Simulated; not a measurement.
# Charge state 0 of Bi_F in KF (Fm-3m), part 2 of 2

Aim: the structure, spin and electronic states of Bi_F in KF (Fm-3m) with charge 0. The model is a cell of 54 host atoms with 1 F taken out and 1 Bi put in.

Plane-wave PAW DFT, PBEsol; relaxation and single points of a defect supercell.

So far: The structure; Geometry, PBEsol.

**2. Geometry, PBEsol (continued)**

Level of this step: plane-wave PAW DFT, PBEsol; relaxation of all atoms of a defect supercell; PAW set soft_1.

Step by step:

```csv
step,energy less that of the first step (eV),largest force component (eV/Å)
1,0.0000,4.5965
2,-2.7997,1.8732
3,-4.1656,0.4341
4,-4.3378,0.1321
5,-4.3480,0.0292
6,-4.3338,0.0635
7,-4.3519,0.0221
8,-4.3526,0.0095
```

Relaxation step 6 was tried and not accepted.

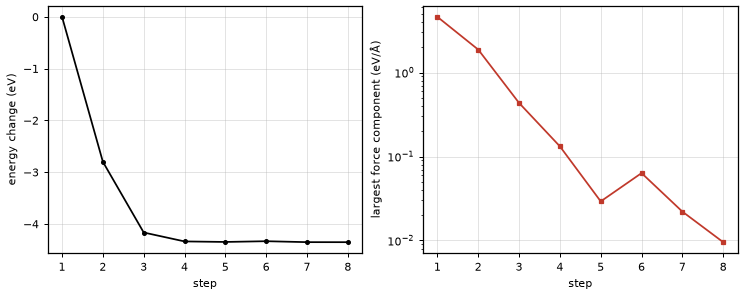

Energy and largest force along the relaxation.

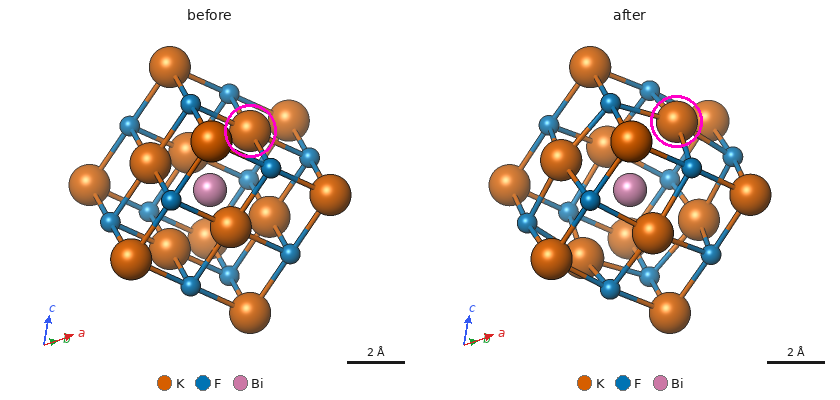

Before and after: the atoms that start within 5 Å of the centre. K47, which moves most, is ringed if it is among them.

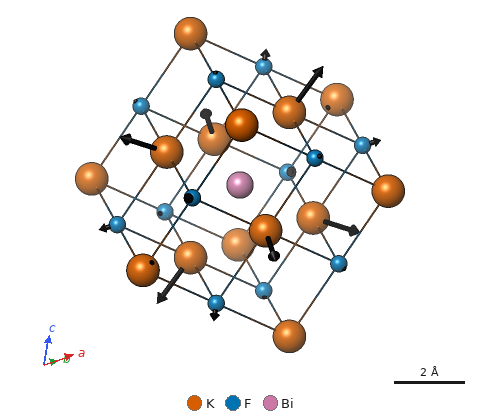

Displacements in the relaxation from the typed sites near the centre, exaggerated, the mean shift taken out; the longest in the cell stands for 0.40 Å.

The atoms that moved most (Å, from the sites as typed, ahead of the random displacement, the mean shift of all atoms taken out):

```csv
atom,dx,dy,dz,length
K47,0.029,0.402,0.033,0.405
K45,-0.402,-0.030,-0.032,0.405
K51,0.032,0.031,0.402,0.404
K35,0.401,0.029,0.032,0.404
K29,-0.032,-0.031,-0.401,0.404
K33,-0.029,-0.401,-0.032,0.403
F42,-0.011,0.146,-0.011,0.147
F38,-0.145,0.011,0.011,0.146
```

The largest force component ends at 0.0095 eV/Å, within the tolerance of 0.02 eV/Å. The energy fell by 4.35 eV, counted from the randomly displaced start.

Neighbours of Bi28 at the end:

```csv
atom,distance (Å)
K47,3.056
K29,3.056
K51,3.056
K45,3.056
K33,3.057
K35,3.057
F44,3.781
F24,3.781
F12,3.782
F32,3.782
F40,3.782
F16,3.786
```

**3. Single point**

The relaxed structure is kept and the sampling changed to a 2×2×2 shifted mesh. This run also reports how far each state near the gap is spread, and the spin density at the nuclei.

The sampling is now a 2×2×2 shifted mesh.

Input file q0_M2.point/input.yaml:

```yaml
crystal:
  checkpoint: "../q0_M2.relax.run"
  host: checkpoint
basis:
  ecutwfc: 420
  xc_grid: 2
hamiltonian:
  xc: pbesol
  pseudopotentials: { kind: paw, paw: { folder: soft_1 }, xc_functional: pbe }
kpoints:
  mp_grid: { grid: [2, 2, 2], shift: [0.5, 0.5, 0.5] }
magnetization:
  spin_polarized: true
  initial_magnetization: 2
  spin_locking: { lock_magnetization: hard }
scf:
  occupations: { method: fermi_dirac, width: 0.01 }
  max_iter: 100
output:
  forces: true
  eigenvalues: true
  charged_corrections:
    epsilon: 2.02
    static_epsilon: 6.21
    defect_position: [0.5, 0.5, 0.5]
  eigenstates: { localisation: true }
  populations: true
  efg: {}
  band_densities: [{ bands: [v1, v1] }, { bands: [c1, c1] }]
  write_density: true
  write_potential: true
  volumetric_format: npy
  elf: true
checkpoint:
  read: "../q0_M2.relax.run"
  write: "../q0_M2.point.run"
  compress: false
  write_wavefunctions: false
  write_every: 100000
```

Launch:

```
> dft run input.yaml --threads 4 --pin off --max-ram 7536MiB --backend cpu --events-out ev --progress --plain --runs-dir out
```

Numbers of over 12 decimals in the logs are rounded to 6 here.

Log:

```text
[...]
crystal.checkpoint: the structure is that of <dir>, a `relax` run, at its step 8: its result, under pbesol at a charge of 0 e; 54 atoms read, 0 with a starting moment; crystal.structure_sha256 for this input is
Bi: output.efg is read without spin–orbit coupling, which moves field gradients at and beside such atoms by some per cent and up to a factor of two; PAW files take it under magnetization.noncollinear and magnetization.spin_orbit
[...]
Crystal: 54 atoms, lattice volume = 1009.949 Å³
Basis set: ecut = 420 eV, 19795 PW (Γ), exchange–correlation on 160×160×160 points (8 copies of the dense FFT grid, shifted against one another)
Bands: 275, of which v1, the nominal top of the filled ones, is band 220 counted from 1 (219 counted from 0)
Symmetry: 1 space group operations
[...]
k-points: 4 of 8 (time reversal used)
[...]
Stability of the state it starts from, as read at its close in the collinear treatment: not read negative (Ritz values of 1 − χ₀K, real part plus size of imaginary part, from 0.45 to 0.54, by its mixing steps under no symmetry); [...]
Starting moments: Σ|m| = 2 μB on 54 of 54 sites; this step starts from the density that it was given
[...]
iter 1 solved again at ethr=1.01e-8 eV; its pass at ethr=3.10e-3 eV (dr2=4.46e-5 eV) is discarded
[...]
SCF iter   5: F=-74053.272703 eV  HF=-74053.272703 eV  |F-HF|=9.75e-10  |Δ(HF+E_count)|=   1.12e-7  Δρ=6.84e-7 (↑6.26e-7 ↓6.84e-7)  dr2=1.30e-8  dr2_m=5.27e-10  M=2.000 μB ∫|m|=2.053 μB  ethr=2.01e-11  ⟨swp⟩=7.0  Hψ=11243  notcnv=0
SCF 1 converged in 5 iterations: F = -74053.272703 eV  dr2 = 1.30e-8
[...]
SCF converged after 5 iterations
Magnetization: 2.0000 μB (221.0000 up, 219.0000 down)
Absolute magnetization: 2.0652 μB (∫|ρ↑−ρ↓|, with the PAW one-centre terms)
[...]
Per-site moments (μB) at R_I (Å): [(0.00025169, 1.034873), (4.8386825773301884e-5, 1.090044), (0.000144327, 1.083826), [... 51 left out ...]
Free energy (F): -74053.272703 eV
[...]
Internal energy: -74053.272700 eV  (E = F + TS)
E sigma→0 (E₀):  -74053.272702 eV
Entropy (-TS):   -0.000004 eV (-0.000 meV/atom)
Fermi energy:    5.936903 (↑ 6.860886, ↓ 5.936903) eV
[...]
--- Forces (eV/Å), atoms counted from 1 ---
  atom   1  K     -0.00083516    -0.00108385     0.00013588
  atom   2  F      0.00118798     0.00114601    -0.00180231
  [... 9 atoms left out ...]
  atom  12  F     -0.00058619    -0.00267229    -0.00311254
  [... 11 atoms left out ...]
  atom  24  F     -0.00278126    -0.00192304    -0.00307158
  [... 3 atoms left out ...]
  atom  28  Bi     0.00124232    -0.00129343     0.00087998
  atom  29  K      0.00386001     0.00277611     0.00017343
  [... 3 atoms left out ...]
  atom  33  K      0.00036734    -0.00556119     0.00320617
  [... 1 atom left out ...]
  atom  35  K      0.00464086     0.00035969    -0.00262196
  [... 8 atoms left out ...]
  atom  44  F      0.00136643     0.00233733     0.00332857
  atom  45  K     -0.00362727    -0.00041762     0.00263490
  [... 1 atom left out ...]
  atom  47  K      0.00129615     0.00790320    -0.00286238
  [... 3 atoms left out ...]
  atom  51  K     -0.00310350    -0.00419826    -0.00120152
  [... 3 atoms left out ...]
  max |Σ_I F_I| component: 1.01e-6 eV/Å
--- PAW observables at the nuclei: V_zz in 10²¹ V/m², potentials from the cell's mean, atoms counted from 1 ---
  [... 22 lines on atoms farther from the defect left out ...]
  atom  12  F  V_zz =    +0.431538   η = 0.2227   by run symmetry: allowed
            electrostatic potential = -736.659205 V   contact ρ = 3116.103146 e/Å³   contact ρ_s (e/Å³): all electrons +0.072711, valence +0.090675
  [... 22 lines on atoms farther from the defect left out ...]
  atom  24  F  V_zz =    +0.432980   η = 0.2260   by run symmetry: allowed
[...]
atom  28  Bi V_zz =  -183.812334   η = 0.0006   by run symmetry: allowed
[...]
atom  29  K  V_zz =    -2.518640   η = 0.0137   by run symmetry: allowed
[...]
atom  33  K  V_zz =    -2.455000   η = 0.0165   by run symmetry: allowed
[...]
atom  35  K  V_zz =    -2.474098   η = 0.0183   by run symmetry: allowed
[...]
atom  44  F  V_zz =    +0.432676   η = 0.2223   by run symmetry: allowed
[...]
atom  45  K  V_zz =    -2.481941   η = 0.0180   by run symmetry: allowed
[...]
atom  47  K  V_zz =    -2.455240   η = 0.0155   by run symmetry: allowed
[...]
atom  51  K  V_zz =    -2.520138   η = 0.0138   by run symmetry: allowed
[...]
--- Band table (eV; the first three rows and the last of 8) ---
[...]
[... further k-points left out ...]
--- Löwdin populations: 54 sites ---
  site symbol       q [e]    m [muB]
     0      K      8.1438     0.0002
     1      F      7.7728     0.0001
  [... 9 atoms left out ...]
    11      F      7.7693     0.0079
  [... 11 atoms left out ...]
    23      F      7.7693     0.0079
  [... 3 atoms left out ...]
    27     Bi     15.6078     1.7712
    28      K      8.1616     0.0159
  [... 3 atoms left out ...]
    32      K      8.1615     0.0161
  [... 1 atom left out ...]
    34      K      8.1616     0.0160
  [... 8 atoms left out ...]
    43      F      7.7693     0.0079
    44      K      8.1616     0.0160
  [... 1 atom left out ...]
    46      K      8.1615     0.0161
  [... 3 atoms left out ...]
    50      K      8.1616     0.0159
  [... 3 atoms left out ...]
  spilling = 0.005246 (of n_electrons = 440.000000)
--- Band densities, each state counted as filled ---
  window                                       electrons  max residual (eV)  cut levels
  bands: [v1, v1]                    1.000000 + 1.000000             4.9e-4           0
  bands: [c1, c1]                    1.000000 + 1.000000             5.0e-4           0
```

The job ended after 2.4 min (4 threads of Intel Xeon Platinum 8488C (Sapphire Rapids), shared host; peak memory 5.4 GiB; 8.6 min of CPU time).

In the SCF lines HF is the Harris–Foulkes energy and dr2 the Hartree energy of the density residual, in eV; the loop may stop once dr2 is under the threshold and the program's other checks hold. Hψ counts applications of the Hamiltonian.

Under PBEsol at a 2×2×2 shifted mesh the largest force component on this structure is 0.01 eV/Å.

From eigenstates.tsv, first k-point; energies on the run's zero. The participation number counts the atoms that a state is spread over, of 54; bands count from 0.

```csv
spin,band,energy (eV),occupation,participation,largest share on,share
down,213,1.797,1.00,17.7,F10,0.10
down,214,1.798,1.00,17.6,F30,0.11
down,215,1.802,1.00,20.5,F34,0.06
down,216,1.833,1.00,17.3,F30,0.09
down,217,1.833,1.00,17.3,F34,0.10
down,218,5.822,1.00,2.5,Bi28,0.63
down,219,6.071,0.00,2.4,Bi28,0.63
down,220,6.074,0.00,2.4,Bi28,0.63
down,221,8.327,0.00,53.0,F2,0.02
down,222,9.651,0.00,51.4,F2,0.03
down,223,10.175,0.00,45.2,K23,0.03
up,215,1.798,1.00,20.3,F48,0.06
up,216,1.830,1.00,17.1,F30,0.09
up,217,1.830,1.00,17.0,F34,0.10
up,218,4.739,1.00,2.3,Bi28,0.65
up,219,4.742,1.00,2.3,Bi28,0.65
up,220,5.400,1.00,2.4,Bi28,0.64
up,221,8.304,0.00,53.0,F2,0.02
up,222,9.632,0.00,51.7,F8,0.02
up,223,10.028,0.00,32.3,Bi28,0.09
up,224,10.028,0.00,32.3,Bi28,0.09
up,225,10.126,0.00,34.1,Bi28,0.07
```

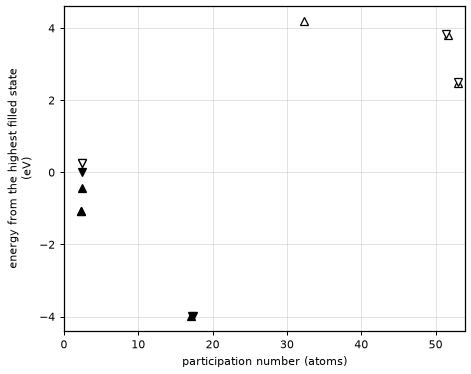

States next to the filling edge at the first k-point: energy against spread. Filled marks are occupied, open marks empty; triangles up and down are the spins.

Under PBEsol at the first k-point of a 2×2×2 shifted mesh, the highest filled state is spin down, spread over 2 of 54 atoms, and the lowest empty one, 0.25 eV above it, is spin down, spread over 2 of 54 atoms.

Valence electrons by atom (Löwdin), nearest atoms first, with the excess over far atoms of the same element, which can also hold differences between inequivalent host sites (the log counts sites from 0):

```csv
atom,distance from the centre (Å),electrons,excess
Bi28,0.01,15.608,-
K35,3.05,8.162,0.020
K51,3.05,8.162,0.020
K47,3.05,8.162,0.020
K29,3.06,8.162,0.020
K33,3.06,8.162,0.020
K45,3.06,8.162,0.020
F12,3.78,7.769,-0.005
```

The largest moments in the atoms' spheres: Bi28 0.78, K47 0.02, K33 0.02, K35 0.02, K45 0.02, K29 0.02 μB.

Contact couplings A = (2/3) μ0 ge μB gN μN ρs / (2S h), for each element's most abundant magnetic isotope:

```csv
atom,isotope,distance from the centre (Å),contact spin density (e/Å³),A (MHz)
Bi28,209Bi,0.01,-18.5,-1001.0
F44,19F,3.78,0.0729,22.7
F24,19F,3.78,0.0728,22.7
F12,19F,3.78,0.0727,22.7
F32,19F,3.78,0.0726,22.6
F40,19F,3.78,0.0725,22.6
F16,19F,3.78,0.0719,22.4
K33,39K,3.06,0.570,8.8
K47,39K,3.05,0.570,8.8
K35,39K,3.05,0.566,8.8
```

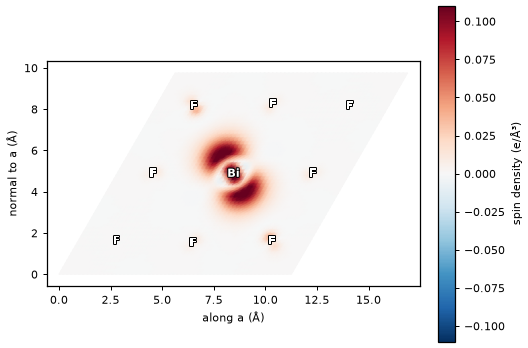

Spin density in the ac plane at fractional y = 0.500, through the centre, with atoms of F and Bi within 0.45 Å of it.

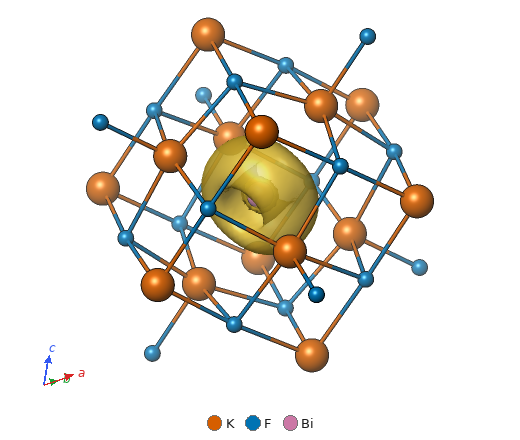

Surface of spin density = 0.053 e/Å³, which holds about 50 % of the integral of its size. Atoms within 5.5 Å of the centre are drawn.

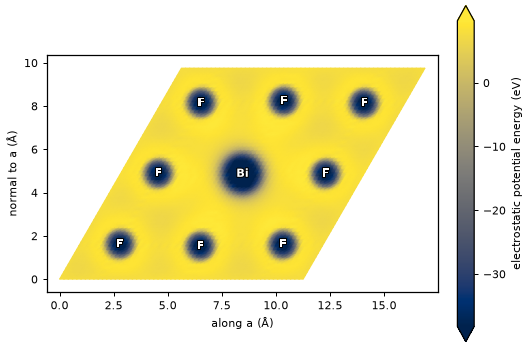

Electrostatic potential energy in the ac plane at fractional y = 0.500, through the centre, with atoms of F and Bi within 0.45 Å of it. With pseudopotentials it is smooth inside the atoms' cores, unlike the true potential.

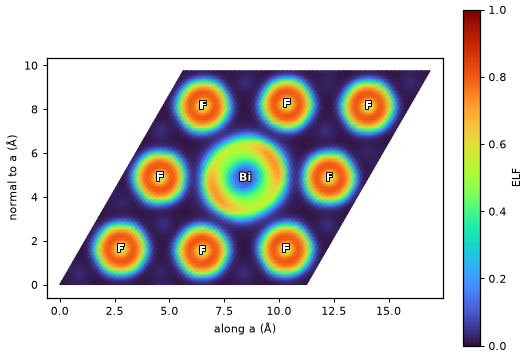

ELF in the ac plane at fractional y = 0.500, through the centre, with atoms of F and Bi within 0.45 Å of it. It is the smooth field of the valence electrons, not physical close to the nuclei.

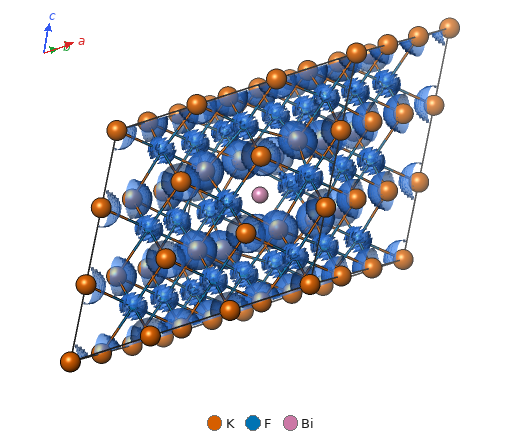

Surface of ELF = 0.8. Bonds to atoms that aren't drawn are left out.

From the caveats of place-levels on the PBEsol run of this state at a 2×2×2 shifted mesh, each cut to its opening words:

- charge 0 (2 μB): its alignment with the host at atomic sites is doubtful: the cell is too small to show whether the defect's potential has decayed: take a larger one
- charge 0 (2 μB): flagged: stability check not made

**4. Outcome**

```yaml
charge: 0
total_moment: 2.00 μB, locked in the input
energy_gained_in_the_first_finished_relaxation_of_this_state_as_set_up: 4.35 eV, from the randomly displaced start
largest_displacement_from_the_ideal_sites: 0.40 Å
neighbours_of_bi28: K 3.06, K 3.06, K 3.06, K 3.06, K 3.06, K 3.06 Å
move_of_bi28_off_its_site: 0.00 Å
highest_filled_state_at_the_first_k_point: spin down, spread over 2 of 54 atoms
lowest_empty_state_at_the_first_k_point: 0.25 eV above it, spin down, spread over 2 of 54 atoms
largest_contact_hyperfine_coupling: -1001 MHz (209Bi, Bi28)
```

At charge 0 the cell relaxes by 4.35 eV from its start (a figure that depends in part on that start) in its first finished relaxation; after the last one (PBEsol) atoms stand up to 0.40 Å from the ideal sites; at the first k-point the highest filled state is spread over 2 of 54 atoms and the lowest empty one lies 0.25 eV above it. place-levels (PBEsol) holds charge 0 at 2 μB (lowest) and 0 μB (0.51 eV over the lowest), and puts (0/−1) at 4.70 eV above the valence top, with a gap of 6.15 eV. The energy fell by 4.353 eV from the randomly displaced start; against the sites as typed, K47 ends farthest off, by 0.40 Å, once the mean shift is taken out. Limits: PBEsol makes the gap too small and tends to spread out bound carriers; spin–orbit coupling, which can matter with heavy atoms, is left out.

[Logs are printed without paths, hosts, clocks, repeated set-up lines and the standing remarks that a program may print on its own settings, such as how far it seeks lower states.]

[Hosts, paths, dates, database ids (printed as entryN), source tags and the programs' standing remarks are cut or masked in the printed files.]

[A defect's name tells the site on which it was built; relaxed atoms can leave that site.]

[For some hosts the program warned that the k-mesh of the response run may be too coarse for force constants and the static dielectric constant; such warnings are not shown here.]
